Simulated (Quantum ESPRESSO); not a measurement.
## GdB6: parallel and opposed starts

Aim: find out which collinear order of GdB6 costs least.

Main program and level: Quantum ESPRESSO 7.5; PBE with U = 6 eV on Gd f (atomic projectors); plane waves with SSSP 1.3 efficiency PBE potentials, no spin-orbit coupling.

## Step 1: Set-up

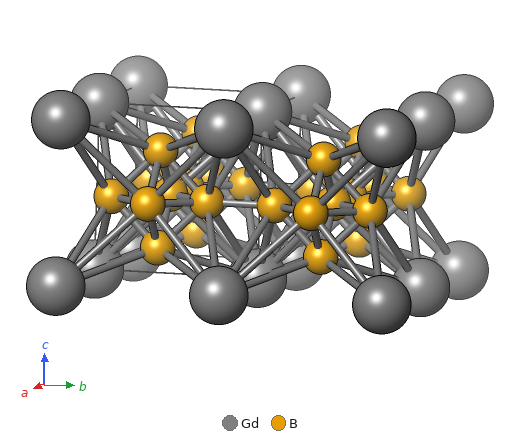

The starting structure, seen slightly off an axis (gadolinium grey, boron orange). 2×2×1 cells are drawn. Some periodic images of atoms are drawn too.

The cell comes from the Crystallography Open Database.

## Step 2: Start 1: ferro +

The signs are those of the starting moments on the seeded atoms, the atoms that are given a moment.

pw.in

```
&CONTROL
  calculation = 'scf'
  prefix = 'pwscf'
  outdir = './tmp'
  pseudo_dir = './pseudo'
  disk_io = 'nowf'
/
&SYSTEM
  ibrav = 0
  celldm(1) = 8
  nat = 7
  ntyp = 2
  ecutwfc = 50
  ecutrho = 400
  nbnd = 31
  occupations = 'smearing'
  smearing = 'fd'
  degauss = 0.00367493
  nspin = 2
  starting_magnetization(1) = 0.3889
  starting_magnetization(2) = 0
/
&ELECTRONS
  conv_thr = 1.4d-08
  electron_maxstep = 150
  mixing_beta = 0.3
/
ATOMIC_SPECIES
Gd    157.2500 Gd.paw.z_18.atompaw.wentzcovitch.v1.2.upf
B      10.8100 b_pbe_v1.4.uspp.F.UPF
CELL_PARAMETERS alat
   0.9713192280576    0.0000000000000    0.0000000000000
   0.0000000000000    0.9713192280576    0.0000000000000
   0.0000000000000    0.0000000000000    0.9713192280576
ATOMIC_POSITIONS crystal
Gd      0.0000000000    0.0000000000    0.0000000000
B       0.2070000000    0.5000000000    0.5000000000
B       0.5000000000    0.2070000000    0.5000000000
B       0.7930000000    0.5000000000    0.5000000000
B       0.5000000000    0.7930000000    0.5000000000
B       0.5000000000    0.5000000000    0.2070000000
B       0.5000000000    0.5000000000    0.7930000000
K_POINTS automatic
8 8 8 0 0 0
HUBBARD {atomic}
U Gd-4f 6.0000
```

Run with:

```bash
OMP_NUM_THREADS=1 mpirun -n 4 pw.x -nk 4 -in pw.in > pw.out
```

Log:

```text
Program PWSCF v.7.5 starts

     file Gd.paw.z_18.atompaw.wentzcovitch.v1.2.upf: wavefunction(s)  6S 0P 5D 0D 4F 0F renormalized
     Message from routine setup:
     using ibrav=0 with symmetry is DISCOURAGED, use correct ibrav instead

     K-points division:     npool     =       4
     Subspace diagonalization in iterative solution of the eigenvalue problem:

     G-vector sticks info
     --------------------
     sticks:   dense  smooth     PW     G-vecs:    dense   smooth      PW
     Sum        1917     965    293                63317    22335    3743

     Using Slab Decomposition

     bravais-lattice index     =            0
     lattice parameter (alat)  =       8.0000  a.u.
     unit-cell volume          =     469.1977 (a.u.)^3
     number of atoms/cell      =            7
     number of atomic types    =            2
     number of electrons       =        36.00
     number of Kohn-Sham states=           31
     kinetic-energy cutoff     =      50.0000  Ry
     charge density cutoff     =     400.0000  Ry
     scf convergence threshold =      1.4E-08
     mixing beta               =       0.3000
     number of iterations used =            8  plain     mixing
     Exchange-correlation=  SLA  PW   PBX  PBC
                           (   1   4   3   4   0   0   0)
     Hubbard projectors: atomic
     Hubbard parameters of DFT+U (Dudarev formulation) in eV:
     U(Gd-4f) =  6.0000

     Internal variables: lda_plus_u =T, lda_plus_u_kind = 0

     Internal variables: orbital_resolved =F, hub_pot_fix =F, apply_U = F

     celldm(1)=   8.000000  celldm(2)=   0.000000  celldm(3)=   0.000000
     celldm(4)=   0.000000  celldm(5)=   0.000000  celldm(6)=   0.000000

     crystal axes: (cart. coord. in units of alat)
               a(1) = (   0.971319   0.000000   0.000000 )
               a(2) = (   0.000000   0.971319   0.000000 )
               a(3) = (   0.000000   0.000000   0.971319 )

     reciprocal axes: (cart. coord. in units 2 pi/alat)
               b(1) = (  1.029528  0.000000  0.000000 )
               b(2) = (  0.000000  1.029528  0.000000 )
               b(3) = (  0.000000  0.000000  1.029528 )

     PseudoPot. # 1 for Gd read from file:
     Gd.paw.z_18.atompaw.wentzcovitch.v1.2.upf
     Pseudo is Projector augmented-wave + core cor, Zval = 18.0
     Generated using ATOMPAW code
     Shape of augmentation charge: BESSEL
     Using radial grid of 1110 points,  8 beta functions with:
                l(1) =   0
                l(2) =   0
                l(3) =   1
                l(4) =   1
                l(5) =   2
                l(6) =   2
                l(7) =   3
                l(8) =   3
     Q(r) pseudized with 0 coefficients

     PseudoPot. # 2 for B  read from file:
     b_pbe_v1.4.uspp.F.UPF
     Pseudo is Ultrasoft + core correction, Zval =  3.0
     Generated by new atomic code, or converted to UPF format
     Using radial grid of  781 points,  4 beta functions with:
                l(1) =   0
                l(2) =   0
                l(3) =   1
                l(4) =   1
     Q(r) pseudized with  8 coefficients,  rinner =    1.100   1.100   1.100

     atomic species   valence    mass     pseudopotential
     Gd               18.00   157.25000     Gd( 1.00)
     B                 3.00    10.81000     B ( 1.00)

     Starting magnetic structure
     atomic species   magnetization
     Gd              0.389
     B               0.000

     48 Sym. Ops., with inversion, found

   Cartesian axes

     site n.     atom                  positions (alat units)
         1        Gd     tau(   1) = (   0.0000000   0.0000000   0.0000000  )
         2        B      tau(   2) = (   0.2010631   0.4856596   0.4856596  )
         3        B      tau(   3) = (   0.4856596   0.2010631   0.4856596  )
         4        B      tau(   4) = (   0.7702561   0.4856596   0.4856596  )
         5        B      tau(   5) = (   0.4856596   0.7702561   0.4856596  )
         6        B      tau(   6) = (   0.4856596   0.4856596   0.2010631  )
         7        B      tau(   7) = (   0.4856596   0.4856596   0.7702561  )

     number of k points=    35  Fermi-Dirac smearing, width (Ry)=  0.0037
                       cart. coord. in units 2pi/alat
        k(    1) = (   0.0000000   0.0000000   0.0000000), wk =   0.0019531
        k(    2) = (   0.0000000   0.0000000   0.1286910), wk =   0.0117188
        k(    3) = (   0.0000000   0.0000000   0.2573819), wk =   0.0117188
        k(    4) = (   0.0000000   0.0000000   0.3860729), wk =   0.0117188
        k(    5) = (   0.0000000   0.0000000  -0.5147638), wk =   0.0058594
        [... 30 further k-points ...]

     Dense  grid:    63317 G-vectors     FFT dimensions: (  50,  50,  50)

     Smooth grid:    22335 G-vectors     FFT dimensions: (  36,  36,  36)

     Generating pointlists ...
     new r_m :   0.2952 (alat units)  2.3616 (a.u.) for type    1
     new r_m :   0.1659 (alat units)  1.3270 (a.u.) for type    2

     Initial potential from superposition of free atoms

     starting charge      35.9931, renormalised to      36.0000

     STARTING HUBBARD OCCUPATIONS:

     =================== HUBBARD OCCUPATIONS ===================
     ------------------------ ATOM    1 ------------------------
     Tr[ns(  1)] (up, down, total) =   7.00000  0.00000  7.00000
     Atomic magnetic moment for atom   1 =   7.00000
     [... lines left out ...]
     Number of occupied Hubbard levels =    7.0000

     Atomic wfc used for Hubbard projectors are NOT orthogonalized

     Starting wfcs are   56 randomized atomic wfcs
     Checking if some PAW data can be deallocated...

     Self-consistent Calculation

     iteration #  1     ecut=    50.00 Ry     beta= 0.30
     Davidson diagonalization with overlap
     ethr =  1.00E-02,  avg # of iterations =  3.2

     =================== HUBBARD OCCUPATIONS ===================
     ------------------------ ATOM    1 ------------------------
     Tr[ns(  1)] (up, down, total) =   7.00462  0.01893  7.02355
     Atomic magnetic moment for atom   1 =   6.98569
     [... lines left out ...]
     Number of occupied Hubbard levels =    7.0236

     total energy              =    -722.32415981 Ry
     estimated scf accuracy    <       1.54163545 Ry

     total magnetization       =     7.19 Bohr mag/cell
     absolute magnetization    =     7.27 Bohr mag/cell

     iteration #  2     ecut=    50.00 Ry     beta= 0.30
     Davidson diagonalization with overlap
     ethr =  4.28E-03,  avg # of iterations =  1.3

     total energy              =    -722.47063256 Ry
     estimated scf accuracy    <       0.26308794 Ry

     total magnetization       =     7.18 Bohr mag/cell
     absolute magnetization    =     7.36 Bohr mag/cell

     iteration #  3     ecut=    50.00 Ry     beta= 0.30
     Davidson diagonalization with overlap
     ethr =  7.31E-04,  avg # of iterations =  2.9

     total energy              =    -722.53597908 Ry
     estimated scf accuracy    <       0.05165332 Ry

     total magnetization       =     7.15 Bohr mag/cell
     absolute magnetization    =     7.33 Bohr mag/cell

     [... further iterations left out ...]

     iteration #  9     ecut=    50.00 Ry     beta= 0.30
     Davidson diagonalization with overlap
     ethr =  6.95E-09,  avg # of iterations =  4.0

     total energy              =    -722.55066642 Ry
     estimated scf accuracy    <       0.00000269 Ry

     total magnetization       =     7.06 Bohr mag/cell
     absolute magnetization    =     7.18 Bohr mag/cell

     iteration # 10     ecut=    50.00 Ry     beta= 0.30
     Davidson diagonalization with overlap
     ethr =  6.95E-09,  avg # of iterations =  2.2

     total energy              =    -722.55066667 Ry
     estimated scf accuracy    <       0.00000078 Ry

     total magnetization       =     7.06 Bohr mag/cell
     absolute magnetization    =     7.18 Bohr mag/cell

     iteration # 11     ecut=    50.00 Ry     beta= 0.30
     Davidson diagonalization with overlap
     ethr =  2.17E-09,  avg # of iterations =  2.0

     total energy              =    -722.55066685 Ry
     estimated scf accuracy    <       0.00000002 Ry

     total magnetization       =     7.06 Bohr mag/cell
     absolute magnetization    =     7.18 Bohr mag/cell

     iteration # 12     ecut=    50.00 Ry     beta= 0.30
     Davidson diagonalization with overlap
     ethr =  6.73E-11,  avg # of iterations =  3.7

     Magnetic moment per site  (integrated on atomic sphere of radius R)
     atom   1 (R=0.295)  charge= 15.4624  magn=  7.0379
     atom   2 (R=0.166)  charge=  1.3651  magn= -0.0052
     atom   3 (R=0.166)  charge=  1.3651  magn= -0.0052
     atom   4 (R=0.166)  charge=  1.3651  magn= -0.0052
     atom   5 (R=0.166)  charge=  1.3651  magn= -0.0052
     atom   6 (R=0.166)  charge=  1.3651  magn= -0.0052
     atom   7 (R=0.166)  charge=  1.3651  magn= -0.0052

     End of self-consistent calculation

     =================== HUBBARD OCCUPATIONS ===================
     ------------------------ ATOM    1 ------------------------
     Tr[ns(  1)] (up, down, total) =   7.01084  0.05127  7.06211
     Atomic magnetic moment for atom   1 =   6.95956
     [... lines left out ...]
     Number of occupied Hubbard levels =    7.0621

     [... lines left out ...]
     the Fermi energy is    12.8145 ev

!    total energy              =    -722.55066686 Ry
     estimated scf accuracy    <          3.5E-09 Ry
     smearing contrib. (-TS)   =      -0.00037822 Ry
     internal energy E=F+TS    =    -722.55028864 Ry

     The total energy is F=E-TS. E is the sum of the following terms:
     one-electron contribution =     -85.53119020 Ry
     hartree contribution      =      66.03970595 Ry
     xc contribution           =     -41.84328078 Ry
     ewald contribution        =    -195.72250341 Ry
     Hubbard energy            =       0.00882469 Ry
     one-center paw contrib.   =    -465.50184490 Ry

     total magnetization       =     7.06 Bohr mag/cell
     absolute magnetization    =     7.18 Bohr mag/cell

     convergence has been achieved in  12 iterations

=------------------------------------------------------------------------------=
   JOB DONE.
=------------------------------------------------------------------------------=
```

Elapsed: 92 s, on 4 MPI ranks of Arm Neoverse N1, shared host; peak memory 1 GiB; 6.1 min of CPU time.

Spin moment in the atom's sphere by atom:

| atom | spin moment in the atom's sphere (μB) |
| --- | --- |
| Gd1 | 7.04 |
| B2 | -0.01 |
| B3 | -0.01 |
| B4 | -0.01 |
| B5 | -0.01 |
| B6 | -0.01 |
| B7 | -0.01 |

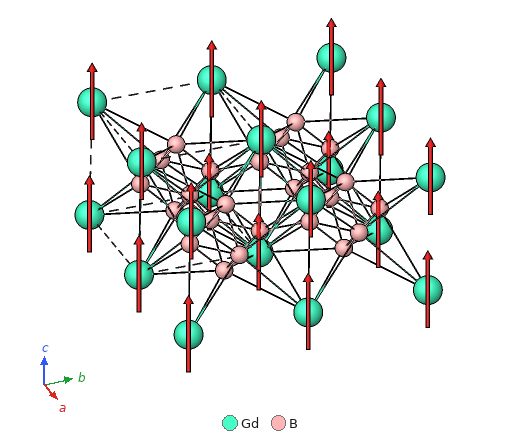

Spin moment in the atom's sphere as arrows, the longest 7.04 μB. Up and down stand for the sign. Arrows give size and sign along the axis of quantisation, drawn up and down the page. 2×2×1 cells are drawn. Some periodic images of atoms are drawn too.

Read from the output:

```yaml
smearing_term_ts: 0.005146 eV
magnetization: 7.062 μB
absolute_magnetization: 7.176 μB
final_state: ferromagnetic
```

(Continued in part 2 of 3.)

[Logs and program files are shortened in this print: banners, set-up blocks, solver, clock and traceback lines can be left out without a mark of their own.]

[Logs are printed without paths, hosts, clocks, repeated set-up lines and the standing remarks that a program may print on its own settings, such as how far it seeks lower states.]

[Hosts, paths, dates, database ids (printed as entryN), source tags and the programs' standing remarks are cut or masked in the printed files.]

[Where a cell is said to come from a database of computed structures, the database is the Materials Project.]
